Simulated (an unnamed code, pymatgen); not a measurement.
# The cell of Nb₃Sn by eight functionals, against the measured one

Nb₃Sn in the cubic space group Pm3̄n, with a = 5.273 Å, as measured (Journal of the Less-Common Metals 87, 109 (1982)). The cell and the atoms were relaxed at zero pressure with eight functionals in the unnamed code.

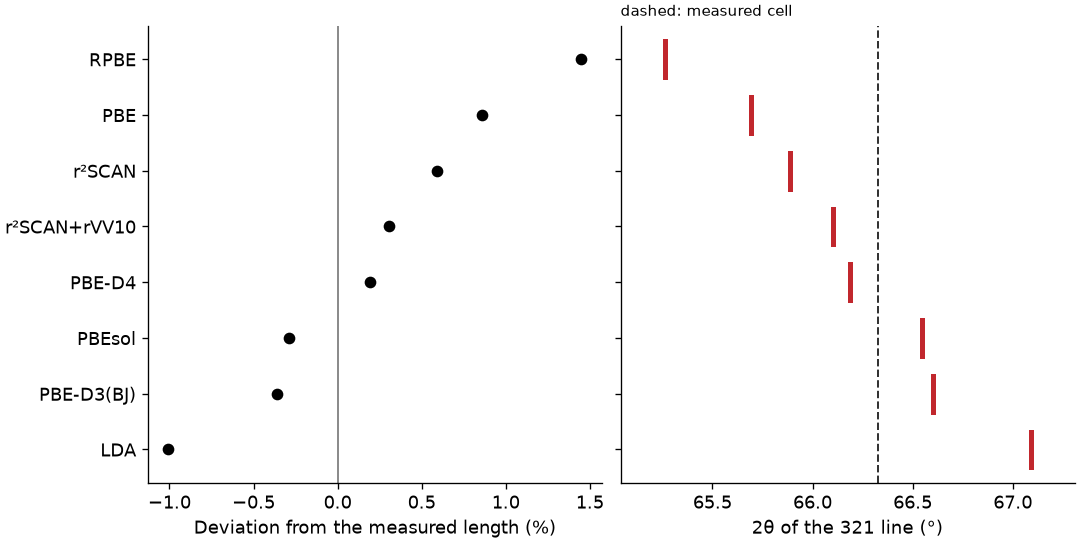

PBE-D4 comes closest to the measured volume (+0.6 %); LDA gives the smallest cell (−3.0 %) and RPBE the largest (+4.4 %). LDA, PBEsol and PBE follow in their usual order: LDA binds most strongly, PBE least. The dispersion correction in PBE-D3(BJ) makes the cell's volume 3.6 % smaller than with PBE alone. In a powder pattern that matters: with Cu Kα radiation (1.5418 Å) the (321) line stands at 66.33° for the measured cell and between 65.26° and 67.09° for the computed ones, a smaller cell giving the larger angle. The computed cells leave out thermal expansion and zero-point motion, which usually make a real cell slightly larger; the temperature of the measurement isn't recorded.

| functional | a (Å) | volume (%) |
| --- | --- | --- |
| measured | 5.273 |  |
| LDA | 5.220 | −3.0 |
| PBE-D3(BJ) | 5.254 | −1.1 |
| PBEsol | 5.258 | −0.9 |
| PBE-D4 | 5.283 | +0.6 |
| r²SCAN+rVV10 | 5.289 | +0.9 |
| r²SCAN | 5.304 | +1.8 |
| PBE | 5.318 | +2.6 |
| RPBE | 5.349 | +4.4 |

What the underlying runs cost (Nb3Sn), all on 4 threads of Intel Xeon Platinum 8488C (Sapphire Rapids), shared host:

| program | run | level | atoms | k-mesh | cutoff | wall time |
| --- | --- | --- | --- | --- | --- | --- |
| pymatgen | X-ray powder pattern | – | – | – | – | 2.6 s |
| unnamed code | cell relaxation | PBE | 8 | 6×6×6 | 420 eV | 9 s |
| unnamed code | cell relaxation | LDA | 8 | 6×6×6 | 420 eV | 9.5 s |
| unnamed code | cell relaxation | PBEsol | 8 | 6×6×6 | 420 eV | 8.9 s |
| unnamed code | cell relaxation | PBE-D3(BJ) | 8 | 6×6×6 | 420 eV | 9.6 s |
| unnamed code | cell relaxation | PBE-D4 | 8 | 6×6×6 | 420 eV | 10 s |
| unnamed code | cell relaxation | RPBE | 8 | 6×6×6 | 420 eV | 10 s |
| unnamed code | cell relaxation | r2SCAN | 8 | 6×6×6 | 500 eV | 15 s |
| unnamed code | cell relaxation | r2SCAN+rVV10 | 8 | 6×6×6 | 500 eV | 19 s |
